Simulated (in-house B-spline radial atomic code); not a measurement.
# Pu²¹⁺: excited configurations

Aim: the energies of several excited configurations of Pu²¹⁺ above a reference configuration, each from its own self-consistent run.

Program: in-house B-spline radial atomic code version 1. Level of theory: Dirac-Hartree-Fock, average of configuration, Fermi nucleus, basis-set limit. These are calculated values, not measurements, unless marked.

## (1) The atom as given

```
element       : plutonium (Z = 94)
charge        : +21
electrons     : 73
configuration : [Xe] 4f14 5d5
Hamiltonian   : Dirac-Coulomb
nucleus       : Fermi, rms radius 5.895 fm
```

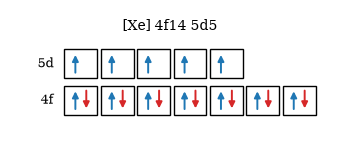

The shells outside the core, filled by Hund's rule for the drawing.

The boxes draw the filling by Hund's rule, which heavy ions in jj coupling don't follow; these runs average over all states of the configuration.

The run's settings:

```ini
Z = 94
electrons = 73.0
configuration = [Xe] 4f14 5d5
hamiltonian = dirac
method = hf
spin_polarised = False
nucleus = fermi
rms_radius = 5.8948
mass_number = 244
atomic_mass = 244.064204401
speed_of_light = 137.035999084
```

From the earlier run of the reference: total energy -29503.191989 hartree. Levels, eight at most:

```csv
orbital,occupation,energy (eV),<r> (bohr)
4d5/2,6,-1286.71,0.3477
4f5/2,6,-920.77,0.3331
4f7/2,8,-907.71,0.3382
5s1/2,2,-804.68,0.6234
5p1/2,2,-729.02,0.6404
5p3/2,4,-656.66,0.7010
5d3/2,2,-545.67,0.7456
5d5/2,3,-533.60,0.7640
```

## (2) Run with [Xe] 4f13 5d4 7s1 7d1

The settings differ from step 1 so:

```diff
@@ -2,3 +2,3 @@
 electrons = 73.0
-configuration = [Xe] 4f14 5d5
+configuration = [Xe] 4f13 5d4 7s1 7d1
 hamiltonian = dirac
```

Results of the run (chosen fields of its result record, rounded):

```text
{
  "status": "converged",
  "iterations": 9,
  "energy [hartree]": {"total": -29466.8624768, "kinetic": 36479.528756, "nuclear": -74998.3758401, "coulomb": 9511.63997914, "exact_exchange": -459.655371866},
  "breit [hartree]": {"gaunt": 45.38516, "retardation": -4.770613, "frequency_dependence": -1.117913},
  "qed [hartree]": {"self_energy": 37.22655, "uehling": -9.587378, "wichmann_kroll": 0.5232486},
  "total_with_corrections [hartree]": -29399.1659467,
  "orbitals [hartree, bohr; first row names the columns]": [
    ["name", "occ", "eps", "<r>"],
    ["1s1/2", 2.0, -4528.721, 0.013227],
    ["2s1/2", 2.0, -876.12148, 0.054675],
    ["2p1/2", 2.0, -845.22335, 0.044194],
    ["2p3/2", 4.0, -688.46099, 0.054658],
    ["3s1/2", 2.0, -240.65643, 0.14227],
    ["3p1/2", 2.0, -226.62253, 0.1336],
    ["3p3/2", 4.0, -189.8818, 0.15226],
    ["3d3/2", 4.0, -167.8894, 0.13133],
    ["3d5/2", 6.0, -160.57948, 0.13681],
    ["4s1/2", 2.0, -77.834147, 0.3072],
    ["4p1/2", 2.0, -71.403331, 0.30512],
    ["4p3/2", 4.0, -61.457262, 0.33963],
    ["4d3/2", 4.0, -51.19944, 0.33512],
    ["4d5/2", 6.0, -49.355516, 0.34541],
    ["5s1/2", 2.0, -31.046144, 0.61446],
    ["5p1/2", 2.0, -28.206907, 0.63004],
    ["5p3/2", 4.0, -25.428609, 0.68849],
    ["4f5/2", 5.5714, -36.018628, 0.32924],
    ["4f7/2", 7.4286, -35.528842, 0.33411],
    ["5d3/2", 1.6, -21.316139, 0.72754],
    ["5d5/2", 2.4, -20.845083, 0.74488],
    ["7s1/2", 1.0, -9.8497149, 1.7102],
    ["7d3/2", 0.4, -7.7987171, 2.0159],
    ["7d5/2", 0.6, -7.7006023, 2.0424]
  ],
  "sum_r [bohr^k]": {"-1": 798.0328, "1": 25.19892, "2": 18.51439},
  "energy_minus_base [hartree]": 36.329512,
  "energy_minus_base_with_corrections [hartree]": 36.3405936
}
```

Run time: 1.5 s. Hardware: 1 thread, shared host.

energy_minus_base is the energy less that of the reference run.

## (3) Configuration [Kr] 4d9 4f13 5s2 5p6 5d6 7g1

The settings differ from step 2 so:

```diff
@@ -2,3 +2,3 @@
 electrons = 73.0
-configuration = [Xe] 4f13 5d4 7s1 7d1
+configuration = [Kr] 4d9 4f13 5s2 5p6 5d6 7g1
 hamiltonian = dirac
```

Main fields:

```text
{
  "status": "converged",
  "iterations": 9,
  "energy [hartree]": {"total": -29446.8200907, "kinetic": 36458.0589112, "nuclear": -74940.8579677, "coulomb": 9493.07851864, "exact_exchange": -457.0995529},
  "breit [hartree]": {"gaunt": 45.3431, "retardation": -4.765528, "frequency_dependence": -1.118327},
  "qed [hartree]": {"self_energy": 37.22223, "uehling": -9.58626, "wichmann_kroll": 0.5231941},
  "total_with_corrections [hartree]": -29379.1641969,
  "orbitals [hartree, bohr; first row names the columns]": [
    ["name", "occ", "eps", "<r>"],
    ["1s1/2", 2.0, -4529.3218, 0.013227],
    ["2s1/2", 2.0, -876.68558, 0.054672],
    ["2p1/2", 2.0, -845.80083, 0.044191],
    ["2p3/2", 4.0, -689.02462, 0.054654],
    ["3s1/2", 2.0, -241.08516, 0.14224],
    ["3p1/2", 2.0, -227.06465, 0.13356],
    ["3p3/2", 4.0, -190.30225, 0.1522],
    ["3d3/2", 4.0, -168.32947, 0.13141],
    ["3d5/2", 6.0, -161.01301, 0.1369],
    ["4s1/2", 2.0, -77.990229, 0.30659],
    ["4p1/2", 2.0, -71.538338, 0.3044],
    ["4p3/2", 4.0, -61.53535, 0.33872],
    ["4d3/2", 3.6, -51.384634, 0.33336],
    ["4d5/2", 5.4, -49.527902, 0.3435],
    ["4f5/2", 5.5714, -36.172598, 0.32721],
    ["4f7/2", 7.4286, -35.677796, 0.33197],
    ["5s1/2", 2.0, -30.943771, 0.61333],
    ["5p1/2", 2.0, -28.133824, 0.62868],
    ["5p3/2", 4.0, -25.339569, 0.68711],
    ["5d3/2", 2.4, -21.134841, 0.72701],
    ["5d5/2", 3.6, -20.658747, 0.74474],
    ["7g7/2", 0.44444, -5.41308, 2.5618],
    ["7g9/2", 0.55556, -5.4094242, 2.5642]
  ],
  "sum_r [bohr^k]": {"-1": 797.4209, "1": 25.09275, "2": 19.21575},
  "energy_minus_base [hartree]": 56.3718981,
  "energy_minus_base_with_corrections [hartree]": 56.3423433
}
```

Wall time 1.8 s (1 thread, shared host).

## (4) Run with [Xe] 4f13 5d4 7p1 7f1

The settings differ from step 3 so:

```diff
@@ -2,3 +2,3 @@
 electrons = 73.0
-configuration = [Kr] 4d9 4f13 5s2 5p6 5d6 7g1
+configuration = [Xe] 4f13 5d4 7p1 7f1
 hamiltonian = dirac
```

Main fields:

```text
{
  "status": "converged",
  "iterations": 9,
  "energy [hartree]": {"total": -29464.7542117, "kinetic": 36476.1918253, "nuclear": -74986.853633, "coulomb": 9505.51604948, "exact_exchange": -459.608453436},
  "breit [hartree]": {"gaunt": 45.38333, "retardation": -4.770542, "frequency_dependence": -1.118429},
  "qed [hartree]": {"self_energy": 37.21997, "uehling": -9.585497, "wichmann_kroll": 0.5231546},
  "total_with_corrections [hartree]": -29397.0647564,
  "orbitals [hartree, bohr; first row names the columns]": [
    ["name", "occ", "eps", "<r>"],
    ["1s1/2", 2.0, -4528.821, 0.013227],
    ["2s1/2", 2.0, -876.2143, 0.054675],
    ["2p1/2", 2.0, -845.3208, 0.044193],
    ["2p3/2", 4.0, -688.55665, 0.054658],
    ["3s1/2", 2.0, -240.73828, 0.14227],
    ["3p1/2", 2.0, -226.70888, 0.1336],
    ["3p3/2", 4.0, -189.96718, 0.15226],
    ["3d3/2", 4.0, -167.97566, 0.13133],
    ["3d5/2", 6.0, -160.66531, 0.13681],
    ["4s1/2", 2.0, -77.913946, 0.30722],
    ["4p1/2", 2.0, -71.487576, 0.30511],
    ["4p3/2", 4.0, -61.541614, 0.33961],
    ["4d3/2", 4.0, -51.282598, 0.33513],
    ["4d5/2", 6.0, -49.438595, 0.34541],
    ["5s1/2", 2.0, -31.121754, 0.61457],
    ["5p1/2", 2.0, -28.288363, 0.62992],
    ["5p3/2", 4.0, -25.509153, 0.68828],
    ["4f5/2", 5.5714, -36.102818, 0.32922],
    ["4f7/2", 7.4286, -35.613011, 0.33409],
    ["5d3/2", 1.6, -21.394904, 0.72757],
    ["5d5/2", 2.4, -20.923312, 0.7449],
    ["7p1/2", 0.33333, -9.2913093, 1.7713],
    ["7p3/2", 0.66667, -8.788011, 1.8728],
    ["7f5/2", 0.42857, -6.5749057, 2.2611],
    ["7f7/2", 0.57143, -6.5495333, 2.2707]
  ],
  "sum_r [bohr^k]": {"-1": 797.9102, "1": 25.56148, "2": 20.20625},
  "energy_minus_base [hartree]": 38.4377771,
  "energy_minus_base_with_corrections [hartree]": 38.4417838
}
```

It took 1.6 s on 1 thread, shared host.

## (5) Energies above the reference

| net move | configuration | energy above the reference (eV) | with Breit, QED, recoil (eV) | largest <r> (bohr) |
| --- | --- | --- | --- | --- |
| 4f, 5d → 7d, 7s | [Xe] 4f13 5d4 7s1 7d1 | 988.58 | 988.88 | 2.04 |
| 4f, 5d → 7f, 7p | [Xe] 4f13 5d4 7p1 7f1 | 1045.95 | 1046.05 | 2.27 |
| 4d, 4f → 5d, 7g | [Kr] 4d9 4f13 5s2 5p6 5d6 7g1 | 1533.96 | 1533.15 | 2.56 |

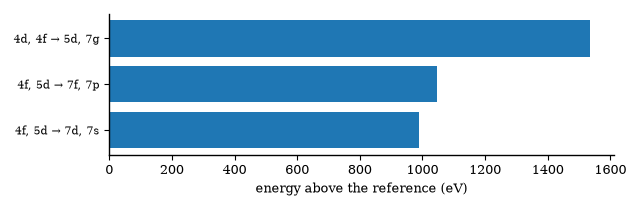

The configurations in order of energy, labelled by the net move of electrons.

What this shows: The lowest of them is 4f, 5d → 7d, 7s at 988.58 eV and the highest 4d, 4f → 5d, 7g at 1533.96 eV. Koopmans' estimate of the ionisation threshold is 533.60 eV; 3 configurations exceed it by over 2 % and could autoionise. Two partly filled shells share a symmetry and can mix in the average, which may lower the energy, for: 4f, 5d → 7d, 7s; 4f, 5d → 7f, 7p; 4d, 4f → 5d, 7g. These are averages over configurations, without correlation, not spectroscopic levels.
